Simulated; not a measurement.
# Second-order optical response of PtSeS (model structure)

Aim: the second-order susceptibility of PtSeS (model structure), which has no centre of inversion. The cell was made here by substitution or stacking, whether or not such a phase is known.

Calculated with an electronic-structure code; DFT, PBE, plane-wave PAW, default files, scalar-relativistic, independent-particle optical response without local fields.

## (1) Set-up

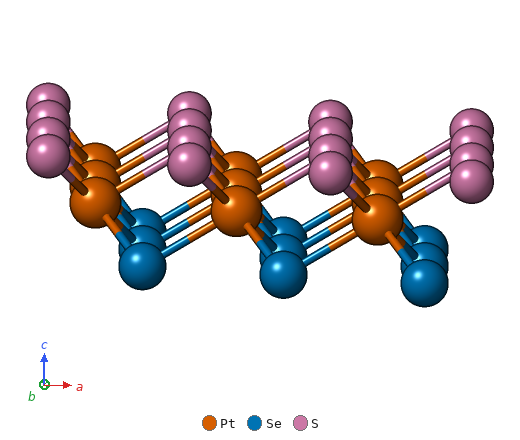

The starting structure, seen nearly edge on (platinum orange, selenium blue, sulfur pink). 3×3×1 cells are drawn. Bonds to atoms that aren't drawn are left out. Some periodic images of atoms are drawn too.

The cell holds 3 atoms: 1 Pt, 1 Se and 1 S. Cell: a = 3.590 Å, b = 3.590 Å, c = 28.680 Å, α = 90.0°, β = 90.0°, γ = 120.0°. The Se of the upper face replaced by S in a single layer of PtSe2. Vacuum lies along c. The height across the vacuum is the one that the program set for its solve, not the one typed.

## (2) Relaxation

The structure was built or cut out here, so it is relaxed before any spectrum is computed.

This step: DFT, PBE, plane-wave PAW, default files, scalar-relativistic, relaxation.

Input file input.yaml:

```yaml
crystal:
  lattice:
    - [3.59029255, 0.0, 0.0]
    - [-1.79514628, 3.10928455, 0.0]
    - [0.0, 0.0, 18.531]
  atoms:
    - { symbol: Pt, position: [0.33333333, 0.66666667, 0.5] }
    - { symbol: Se, position: [0.66666667, 0.33333333, 0.43416097] }
    - { symbol: S, position: [0.0, 0.0, 0.56583903] }
  periodic: [true, true, false]
kpoints:
  mp_grid: { grid: [9, 9, 1] }
scf:
  occupations: { method: fermi_dirac, width: 0.05 }
hamiltonian:
  xc: pbe
  pseudopotentials: { kind: paw }
output:
  forces: true
  stress: true
relax:
  f_tol: 0.02
  max_steps: 50
  cell: {}
```

Run with:

```bash
$ dft run input.yaml --threads 4 --pin off --max-ram 8192MiB --backend cpu --events-out ev --progress --plain --runs-dir out
```

Numbers of over 12 decimals in the logs are rounded to 6 here.

Output:

```text
[...]
F+E_penalty+E_count = -18895.25334571 eV   max|allowed force component| = 3.236e-3 eV/Å   (the final SCF, on the basis selected at the relaxed cell)
  cell:  # Å, volume = 332.7451 Å³
    - [3.660151, 2.9429207041216626e-9, 0]
    - [-1.830076, 3.169784, 0]
    - [0, 0, 28.680252]
  atoms:
    - { symbol: Pt, position: [0.333333, 0.666667, 0.324585] }
    - { symbol: Se, position: [0.666667, 0.333333, 0.278002] }
    - { symbol: S, position: [0, 0, 0.366598] }
[key lines of the parts left out:]
SCF converged after 9 iterations
Free energy (F): -18895.253346 eV
Fermi energy:    -5.212432 eV
P = ½ c Tr σ = 0.0104 N/m
```

It took 12 s on 4 threads of Intel Xeon 6975P-C (Granite Rapids), shared host; peak memory 0.64 GiB.

With the open boundary the program solves in a cell lengthened to 28.7 Å along the normal; volumes below are of that cell.

Step by step:

```
step  energy less that of the first step (eV)  largest force component (eV/Å)  volume (Å³)
   1                                   0.0000                          1.9667       320.16
   2                                  -0.1610                          0.5709       330.17
   3                                  -0.1815                          0.1261       333.40
   4                                  -0.1821                          0.0230       332.80
   5                                  -0.1821                          0.0032       332.75
  6*                                  -0.1825                          0.0032       332.75
```

Relaxation steps marked * repeat the geometry before them on a plane-wave basis chosen anew for their cell, so energy and pressure can jump there.

The run keeps the 6 symmetry operations that it works with, so distortions that break them were not tested.

```
cell as run  before  after  change
      a (Å)   3.590  3.660  +1.9 %
      b (Å)   3.590  3.660  +1.9 %
```

The atoms that moved most (Å, along periodic axes as changes of fractional coordinates times the final cell, across vacuum about the mean position):

```
atom     dx     dy      dz  length
 Se2  0.000  0.000  -0.072   0.072
 Pt1  0.000  0.000   0.044   0.044
  S3  0.000  0.000   0.029   0.029
```

The relaxed structure:

```
Pt Se S
1.0
     3.66015    0.00000    0.00000
    -1.83008    3.16978    0.00000
     0.00000    0.00000   28.68025
Pt Se S
1 1 1
Cartesian
  0.0000 2.1132 9.3092
  1.8301 1.0566 7.9732
  0.0000 0.0000 10.5141
```

The relaxation ends with a largest force component of 0.0032 eV/Å.

## (3) Ground state and bands

The self-consistent density comes first; it also tells whether there is a gap, which decides the occupations and the need for a Drude term.

This step: DFT, PBE, plane-wave PAW, default files, scalar-relativistic, ground state.

Input file input.yaml:

```yaml
crystal:
  lattice:
    - [3.6601511963, 2.9e-09, 0.0]
    - [-1.8300756007, 3.1697839162, 0.0]
    - [0.0, 0.0, 28.6802522597]
  atoms:
    - { symbol: Pt, position: [0.3333333333, 0.6666666667, 0.3245853065] }
    - { symbol: Se, position: [0.6666666667, 0.3333333333, 0.2780022834] }
    - { symbol: S, position: [0.0, 0.0, 0.3665984461] }
  periodic: [true, true, false]
kpoints:
  mp_grid: { grid: [8, 8, 1] }
  band_path:
    path:
      - [0.0, 0.0, 0.0]
      - [0.5, 0.0, 0.0]
      - [0.33333333, 0.33333333, 0.0]
      - [0.0, 0.0, 0.0]
    npoints: 20
scf:
  occupations: { method: fermi_dirac, width: 0.05 }
  n_extra_bands: 7
hamiltonian:
  xc: pbe
  pseudopotentials: { kind: paw }
output:
  forces: true
  stress: true
  populations: true
  write_bands: true
  write_density: true
  write_potential: true
  elf: true
  volumetric_format: npy
```

Output:

```text
[...]
Crystal: 3 atoms, lattice volume = 332.745 Å³
Basis set: ecut = 420 eV, 6491 PW (Γ), exchange–correlation on 50×50×384 points (8 copies of the dense FFT grid, shifted against one another)
Bands: 27, of which v1, the nominal top of the filled ones, is band 20 counted from 1 (19 counted from 0)
[...]
k-points: 10 of 64 (time reversal used)
[...]
SCF 1 converged in 8 iterations: F = -18895.254001 eV  dr2 = 2.81e-8
[...]
SCF converged after 8 iterations
Free energy (F): -18895.254001 eV
[...]
Fermi energy:    -5.212975 eV
[...]
```

Run time: 4.9 s. Hardware: 4 threads; peak memory 0.8 GiB; 18 s of CPU time.

This step gave:

| Item | Value |
| --- | --- |
| free energy | -18895.2540 eV |
| Fermi energy | -5.213 eV |
| gap by band count | 1.501 eV |
| electrons | 40 |
| symmetry operations | 6 |
| gap on the path | 1.493 eV |
| least direct gap on the path | 1.600 eV |

There is a gap, 1.49 eV on the path.

## (4) Spectrum

With the density converged, the vertical transitions are summed over the zone.

This step: DFT, PBE, plane-wave PAW, default files, scalar-relativistic, independent-particle optical response without local fields.

input.yaml, the sections that differ from step 3:

```yaml
kpoints:
  mp_grid: { grid: [8, 8, 1] }
scf:
  occupations: { method: fixed }
output:
  optics:
    e_range: [0, 20]
    de: 0.05
    sigma: 0.05
    nscf_kmesh: { grid: [15, 15, 1] }
    bands: { spectra_wanted_up_to: 20 }
# crystal, hamiltonian: as in step 3
```

Output:

```text
[...]
Crystal: 3 atoms, lattice volume = 332.745 Å³
Basis set: ecut = 420 eV, 6491 PW (Γ)
Bands: 24, of which v1, the nominal top of the filled ones, is band 20 counted from 1 (19 counted from 0)
Symmetry: 6 space group operations
[...]
k-points: 10 of 64 (time reversal used)
[...]
SCF iter   1: F=—  HF=-18895.252262 eV  |F-HF|=—  |Δ(HF+E_count)|=         —  Δρ=1.19e-3  dr2=3.44e-3  ethr=1.77e-3  ⟨swp⟩=7.4  Hψ=1271  notcnv=0  defer=20
[...]
SCF iter  11: F=-18895.254045 eV  HF=-18895.254045 eV  |F-HF|=2.18e-11  |Δ(HF+E_count)|=  1.75e-10  Δρ=7.66e-8  dr2=8.76e-12  ethr=1.00e-12  ⟨swp⟩=14.7  Hψ=1650  notcnv=0
SCF 1 converged in 11 iterations: F = -18895.254045 eV  dr2 = 8.76e-12
[...]
NSCF: frozen V_eff on 27 k-points
[...]
output.optics: what the bands over the 110 summed would add to eps1, eps2 and the energy-loss function is held between a lower and an upper bound (6 Lanczos steps). eps1, eps2 and their loss function (loss_summed_bands) are given on every row as the summed bands alone make them. Along an axis, on a row where the two bounds hold the loss function to about 1 % of the greater of itself and 0.5 % of |1/eps|, its cell (loss_completed) is given, with the completed eps1 and eps2 that it is formed of (a cell that is left empty reads nan in the table and null in the record). The two bounds hold it so along every axis on all 401 rows up to 20.000 eV. [rest of the remark cut]
SCF converged after 11 iterations
Free energy (F): -18895.254045 eV
[...]
Internal energy: -18895.254045 eV  (E = F + TS)
E sigma→0 (E₀):  -18895.254045 eV
Fermi energy:    -5.973046 eV
[...]
--- Band table (eV; the first three rows and the last of 10) ---
  k-point 0: bands = [... 16 lower, -7.1406, -6.5442, -6.1504, -6.1504, -2.9545, -2.9545, -1.2377, -0.3783]
  k-point 1: bands = [... 16 lower, -7.6186, -6.4597, -6.1295, -6.0062, -3.8142, -3.1761, -0.8190, -0.0288]
  k-point 2: bands = [... 16 lower, -8.1178, -6.5821, -6.4036, -6.1494, -4.4724, -3.3743, -0.2239, 0.1129]
  k-point 9: bands = [... 16 lower, -8.5317, -8.0984, -7.0894, -6.6984, -4.2654, -3.7473, 0.2374, 2.1950]
```

Wall time 45 s (4 threads); peak memory 1.6 GiB; 2.8 min of CPU time.

This step gave:

```
static polarisability along x                         : 7.570 Å
onset (0.5 % absorbance, or the direct gap if higher) : 1.621 eV
strongest absorbance peak                             : 6.706 eV
peak absorbance                                       : 19.34 %
least direct gap on the mesh                          : 1.621 eV
bands summed                                          : 110
spectra valid up to                                   : 27.30 eV
program's estimate of the k-sum error in Im epsilon   : 0.07 %
electrons in the f-sum                                : 22.64
```

The absorbance of the free sheet, E ∥ x or y has structure finer than the step of the table below, so its rows give means over 1 eV, whole bins alone (the curve runs from 0 to 20 eV). Peaks (eV: height): 2.0: 18.8, 2.9: 18.2, 3.7: 13.0, 4.3: 12.9, 6.7: 19.3, 11.2: 13.4, 12.6: 13.7.

The absorbance of the free sheet, E ∥ x or y by photon energy; means over each step:

```
photon energy (eV)  absorbance of the free sheet, E ∥ x or y (%)
                 1                                       0.00118
                 2                                          12.5
                 3                                          12.3
                 4                                          8.98
                 5                                          5.54
                 6                                          10.5
                 7                                          14.6
                 8                                          6.36
                 9                                          5.22
                10                                          7.29
                11                                          9.83
                12                                          11.6
                13                                          9.44
                14                                          7.82
                15                                          6.24
                16                                          4.51
                17                                          4.16
                18                                          3.39
                19                                          2.93
```

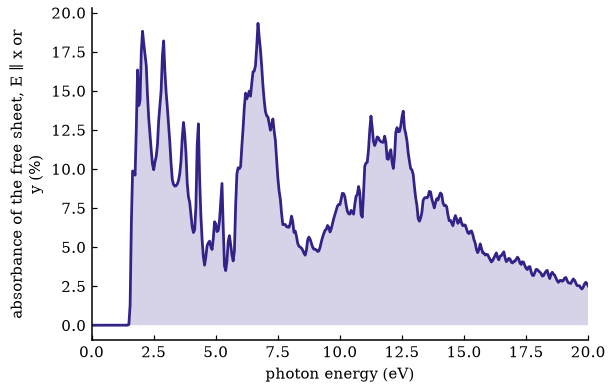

Absorbance of the free sheet, E ∥ x or y against photon energy.

## (5) Second-order susceptibility

The static χ(2) follows from first-order wave functions by the 2n+1 theorem, local fields included.

This step: DFT, PBE, plane-wave PAW, default files, scalar-relativistic, static second-order response by perturbation theory.

Changes to input.yaml since step 4:

```diff
@@ -17,8 +17,3 @@
   pseudopotentials: { kind: paw }
-output:
-  optics:
-    e_range: [0, 20]
-    de: 0.05
-    sigma: 0.05
-    nscf_kmesh: { grid: [15, 15, 1] }
-    bands: { spectra_wanted_up_to: 20 }
+dielectric:
+  raman: true
```

Output:

```text
[...]
Crystal: 3 atoms, lattice volume = 332.745 Å³
Basis set: ecut = 420 eV, 6491 PW (Γ), exchange–correlation on 50×50×384 points (8 copies of the dense FFT grid, shifted against one another)
Bands: 24, of which v1, the nominal top of the filled ones, is band 20 counted from 1 (19 counted from 0)
[...]
k-points: 21 of 64 (irreducible under 2 space group operations, time reversal used)
[...]
SCF 1 converged in 10 iterations: F = -18895.254001 eV  dr2 = 8.26e-11
[...]
DFPT response loops at Γ: preconditioner auto → none (the input reference at scf.mixing.eps_inf says where Resta's filter doesn't serve); β = 0.50; Broyden in place of MSR1
[...]
Bands: 21, of which v1, the nominal top of the filled ones, is band 20 counted from 1 (19 counted from 0)
k-points: 105 of 392 (irreducible under 2 space group operations, time reversal used)
[...]
SCF 1 converged in 8 iterations: F = -18895.242265 eV  dr2 = 5.81e-12
[...]
SCF converged after 10 iterations
Free energy (F): -18895.254001 eV
[...]
Fermi energy:    -5.973121 eV
[...]
ε∞ (high-frequency dielectric tensor):
[...]
α∞ (the layer's polarisability for a field applied outside it; Å, Gaussian; ε∞ is over the cell's 28.680 Å):
[...]
solved inside a basis spanned on kpoints, on 14×14×2 k-points: ε∞ is read to err by 1.4e-2, Z* by 1.9e-2 e (field_mesh: kpoints solves on kpoints); Z* is corrected for what the basis lacks
[...]
```

Elapsed: 5.8 min, on 4 threads; peak memory 2.4 GiB; 21 min of CPU time.

Read-outs, printed or worked out from the files:

- largest chi(2) component at low energy: 48.99 nm pm/V

Static second-order susceptibility; symmetry ties some of these components together, cell value times cell height. Chi2, by row:

```
component  χ(2) (nm·pm/V)
      xxy           48.99
      xxz            9.03
      yyy          -48.99
      yyz            9.03
```

## (6) Outcome

| Item | Value |
| --- | --- |
| gap on the path | 1.49 eV |
| least direct gap on the path | 1.60 eV |
| static polarisability along x | 7.57 Å |
| onset (0.5 % absorbance, or the direct gap if higher) | 1.62 eV |
| strongest absorbance peak | 6.71 eV |
| peak absorbance | 19.3 % |
| largest chi(2) component at low energy (second-order susceptibility) | 49.0 nm pm/V |

What this shows: The largest component at low energy is 49.0 nm pm/V. In the base spectrum excitons and phonon-assisted transitions are missing, and so are local fields; PBE gaps are as a rule too small, which pulls the onset down and the polarisability up. In the base run ε includes the program's bounded estimate of what the bands above those summed add. Spin-orbit coupling is left out although heavy atoms are present. In the base run the cell is 28.7 Å high, and the in-plane polarisability is (ε − 1) times that height over 4π; a run in another cell uses its own height.

[Logs are printed without paths, hosts, clocks, repeated set-up lines and the standing remarks that a program may print on its own settings, such as how far it seeks lower states.]

[Hosts, paths, dates, database ids (printed as entryN), source tags and the programs' standing remarks are cut or masked in the printed files.]
